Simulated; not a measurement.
**LiGe (doublet): PBE, BLYP, r2SCAN, B97M-V, PBE0, B3LYP, wB97M-V over vertical spin and charge gaps, def2-QZVPP**

How well do these functionals follow the top wave-function level for LiGe (doublet) over vertical spin and charge gaps?

Method: def2-QZVPP, all electrons in the functionals; program: unnamed code, Gaussian basis.

The runs, in order: PBE, BLYP, r2SCAN, B97M-V, PBE0, B3LYP, wB97M-V, at charge 0, doublet; charge 0, quartet; charge 1, singlet; charge 1, triplet.

8 further runs of the same task are left out: 8 set aside as unsound or not needed.

### 1 The system

The geometry is a PBE0/def2-TZVP stationary point (not a proven minimum). No spin-orbit coupling is included. The filled d shell of Ge may be among the frozen orbitals whatever the setting's name suggests; the logs give the count.

2 atoms, charge 0, spin multiplicity 2.

Atoms are counted from 1 here; the program's logs count them from 0.

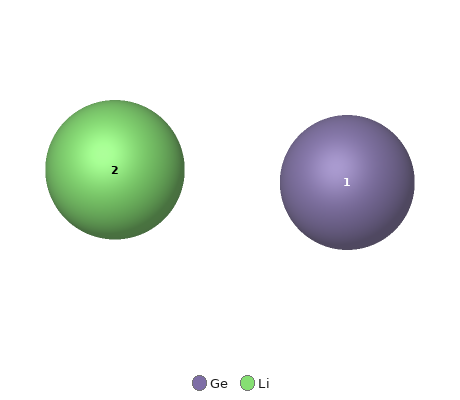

The geometry (germanium purple, lithium green); atoms are numbered from 1 in the order of the file.

No dispersion term is added; B97M-V, wB97M-V hold VV10 nonlocal correlation. B3LYP takes the VWN-RPA correlation.

The geometry shown and the zero of energy belong to the point charge 0, doublet. The yardstick, RCCSD(T), and other wave-function levels (R restricted, U unrestricted, valence and pair active spaces) come from earlier runs.

### 2 PBE, charge 0, doublet

in.yaml

```yaml
crystal:
  periodic: [false, false, false]
  atoms:
    - {symbol: Ge, position_ang: [0.000000, 0.000000, 0.000000]}
    - {symbol: Li, position_ang: [0.000000, 0.000000, 2.497400]}
basis:
  gaussian: {orbitals: "def2-QZVPP.json"}
magnetization: {spin_polarized: true, initial_magnetization: 1}
hamiltonian: {xc: {name: PBE}}
output: {orbitals: {seedname: orbitals}}
```

On the command line:

```
> dft run in.yaml --threads 1 --pin off --events-out ev --progress --plain --max-ram 2393MiB
```

Log (excerpt; [...] marks lines left out):

```text
Functional definition: PBE
  name "PBE"
  cite "Perdew, Burke & Ernzerhof, Phys. Rev. Lett. 77, 3865 (1996) doi:10.1103/PhysRevLett.77.3865"
  parent pbe
[...]
668 factors; their error is unknown
[...]
mean field -56713.03760595 eV, -2084.1656905411 hartree, gradient 2.8e-5 eV, S^2 1.529088; 18 other end points of the search recorded, 0 dependent functions left out
reference -56713.03765115 eV, -2084.1656922021 hartree; 18, 17 occupied and 106, 107 virtual orbitals, 668 factors
Total energy: -56713.03765115 eV, -2084.1656922021 hartree
```

It took 24 s on 1 thread of Arm Neoverse V1, shared host.

From the report: ⟨S²⟩ of the determinant 1.529 (pure doublet: 0.75). The determinant is far from a pure spin state, so its energy mixes those of several spin states (harmless only where they are near-degenerate, as at dissociation).

### 3 PBE, charge 0, quartet

Changes to in.yaml since step 2:

```diff
@@ -7,3 +7,3 @@
   gaussian: {orbitals: "def2-QZVPP.json"}
-magnetization: {spin_polarized: true, initial_magnetization: 1}
+magnetization: {spin_polarized: true, initial_magnetization: 3}
 hamiltonian: {xc: {name: PBE}}
```

The command is unchanged.

Log (excerpt; [...] marks lines left out):

```text
Functional definition: PBE
  name "PBE"
  cite "Perdew, Burke & Ernzerhof, Phys. Rev. Lett. 77, 3865 (1996) doi:10.1103/PhysRevLett.77.3865"
  parent pbe
[...]
668 factors; their error is unknown
[...]
mean field -56713.30894652 eV, -2084.1756621229 hartree, gradient 3.2e-5 eV, S^2 3.750752; 0 other end points of the search recorded, 0 dependent functions left out
reference -56713.30900020 eV, -2084.1756640957 hartree; 19, 16 occupied and 105, 108 virtual orbitals, 668 factors
Total energy: -56713.30900020 eV, -2084.1756640957 hartree
```

Wall time 2.8 s (1 thread of Arm Neoverse V1, shared host).

From the report: ⟨S²⟩ of the determinant 3.751 (pure quartet: 3.75).

From charge 0, doublet: -26.2 kJ/mol.

### 4 PBE, charge 1, singlet

Changes to in.yaml since step 3:

```diff
@@ -7,3 +7,4 @@
   gaussian: {orbitals: "def2-QZVPP.json"}
-magnetization: {spin_polarized: true, initial_magnetization: 3}
+total_charge: 1
+magnetization: {spin_polarized: true, initial_magnetization: 0}
 hamiltonian: {xc: {name: PBE}}
```

Same command.

Log (excerpt; [...] marks lines left out):

```text
Functional definition: PBE
  name "PBE"
  cite "Perdew, Burke & Ernzerhof, Phys. Rev. Lett. 77, 3865 (1996) doi:10.1103/PhysRevLett.77.3865"
  parent pbe
[...]
668 factors; their error is unknown
[...]
mean field -56706.65353901 eV, -2083.9310804084 hartree, gradient 9.1e-6 eV, S^2 0.808745; 14 other end points of the search recorded, 0 dependent functions left out
reference -56706.65357922 eV, -2083.9310818860 hartree; 17, 17 occupied and 107, 107 virtual orbitals, 668 factors
Total energy: -56706.65357922 eV, -2083.9310818860 hartree
```

Run time: 19 s. Hardware: 1 thread of Arm Neoverse V1, shared host.

From the report: ⟨S²⟩ of the determinant 0.809 (pure singlet: 0.00). The determinant is far from a pure spin state, so its energy mixes those of several spin states (harmless only where they are near-degenerate, as at dissociation).

From charge 0, doublet: +616.0 kJ/mol.

### 5 PBE, charge 1, triplet

Changes to in.yaml since step 4:

```diff
@@ -8,3 +8,3 @@
 total_charge: 1
-magnetization: {spin_polarized: true, initial_magnetization: 0}
+magnetization: {spin_polarized: true, initial_magnetization: 2}
 hamiltonian: {xc: {name: PBE}}
```

Same command.

Log (excerpt; [...] marks lines left out):

```text
Functional definition: PBE
  name "PBE"
  cite "Perdew, Burke & Ernzerhof, Phys. Rev. Lett. 77, 3865 (1996) doi:10.1103/PhysRevLett.77.3865"
  parent pbe
[...]
668 factors; their error is unknown
[...]
mean field -56706.74230143 eV, -2083.9343423671 hartree, gradient 9.5e-6 eV, S^2 2.002160; 6 other end points of the search recorded, 0 dependent functions left out
reference -56706.74234344 eV, -2083.9343439108 hartree; 18, 16 occupied and 106, 108 virtual orbitals, 668 factors
Total energy: -56706.74234344 eV, -2083.9343439108 hartree
```

Run time: 8 s. Hardware: 1 thread of Arm Neoverse V1, shared host.

From the report: ⟨S²⟩ of the determinant 2.002 (pure triplet: 2.00).

From charge 0, doublet: +607.4 kJ/mol.

### 6 BLYP, charge 0, doublet

in.yaml

```yaml
crystal:
  periodic: [false, false, false]
  atoms:
    - {symbol: Ge, position_ang: [0.000000, 0.000000, 0.000000]}
    - {symbol: Li, position_ang: [0.000000, 0.000000, 2.497400]}
basis:
  gaussian: {orbitals: "def2-QZVPP.json"}
magnetization: {spin_polarized: true, initial_magnetization: 1}
hamiltonian: {xc: {name: BLYP}}
```

The command is unchanged.

Log (excerpt; [...] marks lines left out):

```text
Functional definition: BLYP
  name "BLYP"
  cite "Becke, Phys. Rev. A 38, 3098 (1988) doi:10.1103/PhysRevA.38.3098"
  cite "Lee, Yang & Parr, Phys. Rev. B 37, 785 (1988) doi:10.1103/PhysRevB.37.785"
[...]
668 factors; their error is unknown
[...]
mean field -56723.93989972 eV, -2084.5663424474 hartree, gradient 2.2e-5 eV, S^2 1.461450; 20 other end points of the search recorded, 0 dependent functions left out
reference -56723.94015033 eV, -2084.5663516570 hartree; 18, 17 occupied and 106, 107 virtual orbitals, 668 factors
Total energy: -56723.94015033 eV, -2084.5663516570 hartree
```

Run time: 34 s. Hardware: 1 thread of Arm Neoverse V1, shared host.

From the report: ⟨S²⟩ of the determinant 1.461 (pure doublet: 0.75). The determinant is far from a pure spin state, so its energy mixes those of several spin states (harmless only where they are near-degenerate, as at dissociation).

### 7 BLYP, charge 0, quartet

Changes to in.yaml since step 6:

```diff
@@ -7,3 +7,3 @@
   gaussian: {orbitals: "def2-QZVPP.json"}
-magnetization: {spin_polarized: true, initial_magnetization: 1}
+magnetization: {spin_polarized: true, initial_magnetization: 3}
 hamiltonian: {xc: {name: BLYP}}
```

Launched as before.

Log (excerpt; [...] marks lines left out):

```text
Functional definition: BLYP
  name "BLYP"
  cite "Becke, Phys. Rev. A 38, 3098 (1988) doi:10.1103/PhysRevA.38.3098"
  cite "Lee, Yang & Parr, Phys. Rev. B 37, 785 (1988) doi:10.1103/PhysRevB.37.785"
[...]
668 factors; their error is unknown
[...]
mean field -56724.03563095 eV, -2084.5698605051 hartree, gradient 2.6e-5 eV, S^2 3.750460; 0 other end points of the search recorded, 0 dependent functions left out
reference -56724.03588898 eV, -2084.5698699875 hartree; 19, 16 occupied and 105, 108 virtual orbitals, 668 factors
Total energy: -56724.03588898 eV, -2084.5698699875 hartree
```

Wall time 3.3 s (1 thread of Arm Neoverse V1, shared host).

From the report: ⟨S²⟩ of the determinant 3.750 (pure quartet: 3.75).

From charge 0, doublet: -9.2 kJ/mol.

### 8 BLYP, charge 1, singlet

Changes to in.yaml since step 7:

```diff
@@ -7,3 +7,4 @@
   gaussian: {orbitals: "def2-QZVPP.json"}
-magnetization: {spin_polarized: true, initial_magnetization: 3}
+total_charge: 1
+magnetization: {spin_polarized: true, initial_magnetization: 0}
 hamiltonian: {xc: {name: BLYP}}
```

The command is unchanged.

Log (excerpt; [...] marks lines left out):

```text
Functional definition: BLYP
  name "BLYP"
  cite "Becke, Phys. Rev. A 38, 3098 (1988) doi:10.1103/PhysRevA.38.3098"
  cite "Lee, Yang & Parr, Phys. Rev. B 37, 785 (1988) doi:10.1103/PhysRevB.37.785"
[...]
668 factors; their error is unknown
[...]
mean field -56717.72397824 eV, -2084.3379115461 hartree, gradient 2.5e-5 eV, S^2 0.769828; 15 other end points of the search recorded, 0 dependent functions left out
reference -56717.72424515 eV, -2084.3379213548 hartree; 17, 17 occupied and 107, 107 virtual orbitals, 668 factors
Total energy: -56717.72424515 eV, -2084.3379213548 hartree
```

It took 23 s on 1 thread of Arm Neoverse V1, shared host.

From the report: ⟨S²⟩ of the determinant 0.770 (pure singlet: 0.00). The determinant is far from a pure spin state, so its energy mixes those of several spin states (harmless only where they are near-degenerate, as at dissociation).

From charge 0, doublet: +599.7 kJ/mol.

### 9 BLYP, charge 1, triplet

Changes to in.yaml since step 8:

```diff
@@ -8,3 +8,3 @@
 total_charge: 1
-magnetization: {spin_polarized: true, initial_magnetization: 0}
+magnetization: {spin_polarized: true, initial_magnetization: 2}
 hamiltonian: {xc: {name: BLYP}}
```

Same command.

Log (excerpt; [...] marks lines left out):

```text
Functional definition: BLYP
  name "BLYP"
  cite "Becke, Phys. Rev. A 38, 3098 (1988) doi:10.1103/PhysRevA.38.3098"
  cite "Lee, Yang & Parr, Phys. Rev. B 37, 785 (1988) doi:10.1103/PhysRevB.37.785"
[...]
668 factors; their error is unknown
[...]
mean field -56717.71834268 eV, -2084.3377044433 hartree, gradient 1.3e-5 eV, S^2 2.001537; 6 other end points of the search recorded, 0 dependent functions left out
reference -56717.71860133 eV, -2084.3377139486 hartree; 18, 16 occupied and 106, 108 virtual orbitals, 668 factors
Total energy: -56717.71860133 eV, -2084.3377139486 hartree
```

Wall time 9 s (1 thread of Arm Neoverse V1, shared host).

From the report: ⟨S²⟩ of the determinant 2.002 (pure triplet: 2.00).

From charge 0, doublet: +600.3 kJ/mol.

### 10 r2SCAN, charge 0, doublet

in.yaml

```yaml
crystal:
  periodic: [false, false, false]
  atoms:
    - {symbol: Ge, position_ang: [0.000000, 0.000000, 0.000000]}
    - {symbol: Li, position_ang: [0.000000, 0.000000, 2.497400]}
basis:
  gaussian: {orbitals: "def2-QZVPP.json"}
magnetization: {spin_polarized: true, initial_magnetization: 1}
hamiltonian: {xc: {name: r2SCAN}}
```

The command is unchanged.

Log (excerpt; [...] marks lines left out):

```text
Functional definition: r2SCAN
  name "r2SCAN"
  cite "Furness, Kaplan, Ning, Perdew & Sun, J. Phys. Chem. Lett. 11, 8208 (2020) doi:10.1021/acs.jpclett.0c02405"
  cite "Furness, Kaplan, Ning, Perdew & Sun, J. Phys. Chem. Lett. 11, 9248 (2020) doi:10.1021/acs.jpclett.0c03077"
  parent r2scan
[...]
668 factors; their error is unknown
[...]
mean field -56721.81325156 eV, -2084.4881895689 hartree, gradient 1.7e-5 eV, S^2 1.650633; 15 other end points of the search recorded, 0 dependent functions left out
reference -56721.81328056 eV, -2084.4881906346 hartree; 18, 17 occupied and 106, 107 virtual orbitals, 668 factors
Total energy: -56721.81328056 eV, -2084.4881906346 hartree
```

Run time: 59 s. Hardware: 1 thread of Arm Neoverse V1, shared host; peak memory 0.26 GiB.

From the report: ⟨S²⟩ of the determinant 1.651 (pure doublet: 0.75). The determinant is far from a pure spin state, so its energy mixes those of several spin states (harmless only where they are near-degenerate, as at dissociation).

### 11 r2SCAN, charge 0, quartet

Changes to in.yaml since step 10:

```diff
@@ -7,3 +7,3 @@
   gaussian: {orbitals: "def2-QZVPP.json"}
-magnetization: {spin_polarized: true, initial_magnetization: 1}
+magnetization: {spin_polarized: true, initial_magnetization: 3}
 hamiltonian: {xc: {name: r2SCAN}}
```

Same command.

Log (excerpt; [...] marks lines left out):

```text
Functional definition: r2SCAN
  name "r2SCAN"
  cite "Furness, Kaplan, Ning, Perdew & Sun, J. Phys. Chem. Lett. 11, 8208 (2020) doi:10.1021/acs.jpclett.0c02405"
  cite "Furness, Kaplan, Ning, Perdew & Sun, J. Phys. Chem. Lett. 11, 9248 (2020) doi:10.1021/acs.jpclett.0c03077"
  parent r2scan
[...]
668 factors; their error is unknown
[...]
mean field -56722.08408626 eV, -2084.4981425607 hartree, gradient 8.3e-5 eV, S^2 3.751832; 0 other end points of the search recorded, 0 dependent functions left out
reference -56722.08411464 eV, -2084.4981436036 hartree; 19, 16 occupied and 105, 108 virtual orbitals, 668 factors
Total energy: -56722.08411464 eV, -2084.4981436036 hartree
```

Wall time 6 s (1 thread of Arm Neoverse V1, shared host).

From the report: ⟨S²⟩ of the determinant 3.752 (pure quartet: 3.75).

From charge 0, doublet: -26.1 kJ/mol.

### 12 r2SCAN, charge 1, singlet

Changes to in.yaml since step 11:

```diff
@@ -7,3 +7,4 @@
   gaussian: {orbitals: "def2-QZVPP.json"}
-magnetization: {spin_polarized: true, initial_magnetization: 3}
+total_charge: 1
+magnetization: {spin_polarized: true, initial_magnetization: 0}
 hamiltonian: {xc: {name: r2SCAN}}
```

The command is unchanged.

Log (excerpt; [...] marks lines left out):

```text
Functional definition: r2SCAN
  name "r2SCAN"
  cite "Furness, Kaplan, Ning, Perdew & Sun, J. Phys. Chem. Lett. 11, 8208 (2020) doi:10.1021/acs.jpclett.0c02405"
  cite "Furness, Kaplan, Ning, Perdew & Sun, J. Phys. Chem. Lett. 11, 9248 (2020) doi:10.1021/acs.jpclett.0c03077"
  parent r2scan
[...]
668 factors; their error is unknown
[...]
mean field -56715.33367633 eV, -2084.2500695712 hartree, gradient 3.5e-6 eV, S^2 0.900945; 12 other end points of the search recorded, 0 dependent functions left out
reference -56715.33369155 eV, -2084.2500701307 hartree; 17, 17 occupied and 107, 107 virtual orbitals, 668 factors
Total energy: -56715.33369155 eV, -2084.2500701307 hartree
```

Wall time 46 s (1 thread of Arm Neoverse V1, shared host); peak memory 0.28 GiB.

From the report: ⟨S²⟩ of the determinant 0.901 (pure singlet: 0.00). The determinant is far from a pure spin state, so its energy mixes those of several spin states (harmless only where they are near-degenerate, as at dissociation).

From charge 0, doublet: +625.2 kJ/mol.

### 13 r2SCAN, charge 1, triplet

Changes to in.yaml since step 12:

```diff
@@ -8,3 +8,3 @@
 total_charge: 1
-magnetization: {spin_polarized: true, initial_magnetization: 0}
+magnetization: {spin_polarized: true, initial_magnetization: 2}
 hamiltonian: {xc: {name: r2SCAN}}
```

Launched as before.

Log (excerpt; [...] marks lines left out):

```text
Functional definition: r2SCAN
  name "r2SCAN"
  cite "Furness, Kaplan, Ning, Perdew & Sun, J. Phys. Chem. Lett. 11, 8208 (2020) doi:10.1021/acs.jpclett.0c02405"
  cite "Furness, Kaplan, Ning, Perdew & Sun, J. Phys. Chem. Lett. 11, 9248 (2020) doi:10.1021/acs.jpclett.0c03077"
  parent r2scan
[...]
668 factors; their error is unknown
[...]
mean field -56715.44856328 eV, -2084.2542915888 hartree, gradient 2.0e-5 eV, S^2 2.005778; 8 other end points of the search recorded, 0 dependent functions left out
reference -56715.44857783 eV, -2084.2542921233 hartree; 18, 16 occupied and 106, 108 virtual orbitals, 668 factors
Total energy: -56715.44857783 eV, -2084.2542921233 hartree
```

It took 18 s on 1 thread of Arm Neoverse V1, shared host.

From the report: ⟨S²⟩ of the determinant 2.006 (pure triplet: 2.00).

From charge 0, doublet: +614.1 kJ/mol.

### 14 B97M-V, charge 0, doublet

in.yaml

```yaml
crystal:
  periodic: [false, false, false]
  atoms:
    - {symbol: Ge, position_ang: [0.000000, 0.000000, 0.000000]}
    - {symbol: Li, position_ang: [0.000000, 0.000000, 2.497400]}
basis:
  gaussian: {orbitals: "def2-QZVPP.json"}
magnetization: {spin_polarized: true, initial_magnetization: 1}
hamiltonian: {xc: {name: B97M-V}}
```

Launched as before.

Log (excerpt; [...] marks lines left out):

```text
Functional definition: B97M-V
  name "B97M-V"
  cite "Mardirossian & Head-Gordon, J. Chem. Phys. 142, 074111 (2015) doi:10.1063/1.4907719"
  cite "Becke, J. Chem. Phys. 107, 8554 (1997) doi:10.1063/1.475007"
  cite "Vydrov & Van Voorhis, J. Chem. Phys. 133, 244103 (2010) doi:10.1063/1.3521275"
  # Of w^i u^j: cxij and so on, Table III.
[...]
  gx(w, u) = cx00 + cx01*u + cx02*u^2 + (cx10 + cx11*u)*w
[...]
  gos(w, u) = cos00 + cos01*u + cos03*u^3 + cos10*w + cos32*w^3*u^2
[...]
      + integral(e_c_pw_mod_opposite_spin*gos(b97_w_opposite, b97_u_opposite)) + vv10(b, c)
668 factors; their error is unknown
[...]
mean field -56711.93890981 eV, -2084.1253142027 hartree, gradient 2.1e-5 eV, S^2 1.423134; 19 other end points of the search recorded, 0 dependent functions left out
reference -56711.93897738 eV, -2084.1253166859 hartree; 18, 17 occupied and 106, 107 virtual orbitals, 668 factors
Total energy: -56711.93897738 eV, -2084.1253166859 hartree
```

Run time: 90 s. Hardware: 1 thread of Arm Neoverse V1, shared host; peak memory 0.33 GiB.

From the report: ⟨S²⟩ of the determinant 1.423 (pure doublet: 0.75). The determinant is far from a pure spin state, so its energy mixes those of several spin states (harmless only where they are near-degenerate, as at dissociation).

### 15 B97M-V, charge 0, quartet

Changes to in.yaml since step 14:

```diff
@@ -7,3 +7,3 @@
   gaussian: {orbitals: "def2-QZVPP.json"}
-magnetization: {spin_polarized: true, initial_magnetization: 1}
+magnetization: {spin_polarized: true, initial_magnetization: 3}
 hamiltonian: {xc: {name: B97M-V}}
```

The command is unchanged.

Log (excerpt; [...] marks lines left out):

```text
Functional definition: B97M-V
  name "B97M-V"
  cite "Mardirossian & Head-Gordon, J. Chem. Phys. 142, 074111 (2015) doi:10.1063/1.4907719"
  cite "Becke, J. Chem. Phys. 107, 8554 (1997) doi:10.1063/1.475007"
  cite "Vydrov & Van Voorhis, J. Chem. Phys. 133, 244103 (2010) doi:10.1063/1.3521275"
  # Of w^i u^j: cxij and so on, Table III.
[...]
  gx(w, u) = cx00 + cx01*u + cx02*u^2 + (cx10 + cx11*u)*w
[...]
  gos(w, u) = cos00 + cos01*u + cos03*u^3 + cos10*w + cos32*w^3*u^2
[...]
      + integral(e_c_pw_mod_opposite_spin*gos(b97_w_opposite, b97_u_opposite)) + vv10(b, c)
668 factors; their error is unknown
[...]
mean field -56712.19575450 eV, -2084.1347530709 hartree, gradient 3.8e-5 eV, S^2 3.752824; 0 other end points of the search recorded, 0 dependent functions left out
reference -56712.19582960 eV, -2084.1347558307 hartree; 19, 16 occupied and 105, 108 virtual orbitals, 668 factors
Total energy: -56712.19582960 eV, -2084.1347558307 hartree
```

Wall time 9.5 s (1 thread of Arm Neoverse V1, shared host).

From the report: ⟨S²⟩ of the determinant 3.753 (pure quartet: 3.75).

From charge 0, doublet: -24.8 kJ/mol.

### 16 B97M-V, charge 1, singlet

Changes to in.yaml since step 15:

```diff
@@ -7,3 +7,4 @@
   gaussian: {orbitals: "def2-QZVPP.json"}
-magnetization: {spin_polarized: true, initial_magnetization: 3}
+total_charge: 1
+magnetization: {spin_polarized: true, initial_magnetization: 0}
 hamiltonian: {xc: {name: B97M-V}}
```

The command is unchanged.

Log (excerpt; [...] marks lines left out):

```text
Functional definition: B97M-V
  name "B97M-V"
  cite "Mardirossian & Head-Gordon, J. Chem. Phys. 142, 074111 (2015) doi:10.1063/1.4907719"
  cite "Becke, J. Chem. Phys. 107, 8554 (1997) doi:10.1063/1.475007"
  cite "Vydrov & Van Voorhis, J. Chem. Phys. 133, 244103 (2010) doi:10.1063/1.3521275"
  # Of w^i u^j: cxij and so on, Table III.
[...]
  gx(w, u) = cx00 + cx01*u + cx02*u^2 + (cx10 + cx11*u)*w
[...]
  gos(w, u) = cos00 + cos01*u + cos03*u^3 + cos10*w + cos32*w^3*u^2
[...]
      + integral(e_c_pw_mod_opposite_spin*gos(b97_w_opposite, b97_u_opposite)) + vv10(b, c)
668 factors; their error is unknown
[...]
mean field -56705.69698268 eV, -2083.8959276115 hartree, gradient 1.4e-5 eV, S^2 0.743398; 14 other end points of the search recorded, 0 dependent functions left out
reference -56705.69703988 eV, -2083.8959297135 hartree; 17, 17 occupied and 107, 107 virtual orbitals, 668 factors
Total energy: -56705.69703988 eV, -2083.8959297135 hartree
```

Wall time 57 s (1 thread of Arm Neoverse V1, shared host); peak memory 0.33 GiB.

From the report: ⟨S²⟩ of the determinant 0.743 (pure singlet: 0.00). The determinant is far from a pure spin state, so its energy mixes those of several spin states (harmless only where they are near-degenerate, as at dissociation).

From charge 0, doublet: +602.3 kJ/mol.

### 17 B97M-V, charge 1, triplet

Changes to in.yaml since step 16:

```diff
@@ -8,3 +8,3 @@
 total_charge: 1
-magnetization: {spin_polarized: true, initial_magnetization: 0}
+magnetization: {spin_polarized: true, initial_magnetization: 2}
 hamiltonian: {xc: {name: B97M-V}}
```

Launched as before.

Log (excerpt; [...] marks lines left out):

```text
Functional definition: B97M-V
  name "B97M-V"
  cite "Mardirossian & Head-Gordon, J. Chem. Phys. 142, 074111 (2015) doi:10.1063/1.4907719"
  cite "Becke, J. Chem. Phys. 107, 8554 (1997) doi:10.1063/1.475007"
  cite "Vydrov & Van Voorhis, J. Chem. Phys. 133, 244103 (2010) doi:10.1063/1.3521275"
  # Of w^i u^j: cxij and so on, Table III.
[...]
  gx(w, u) = cx00 + cx01*u + cx02*u^2 + (cx10 + cx11*u)*w
[...]
  gos(w, u) = cos00 + cos01*u + cos03*u^3 + cos10*w + cos32*w^3*u^2
[...]
      + integral(e_c_pw_mod_opposite_spin*gos(b97_w_opposite, b97_u_opposite)) + vv10(b, c)
668 factors; their error is unknown
[...]
mean field -56705.77422352 eV, -2083.8987661601 hartree, gradient 1.3e-5 eV, S^2 2.002789; 6 other end points of the search recorded, 0 dependent functions left out
reference -56705.77428380 eV, -2083.8987683754 hartree; 18, 16 occupied and 106, 108 virtual orbitals, 668 factors
Total energy: -56705.77428380 eV, -2083.8987683754 hartree
```

It took 28 s on 1 thread of Arm Neoverse V1, shared host; peak memory 0.29 GiB.

From the report: ⟨S²⟩ of the determinant 2.003 (pure triplet: 2.00).

From charge 0, doublet: +594.8 kJ/mol.

(Continued in part 2 of 2.)
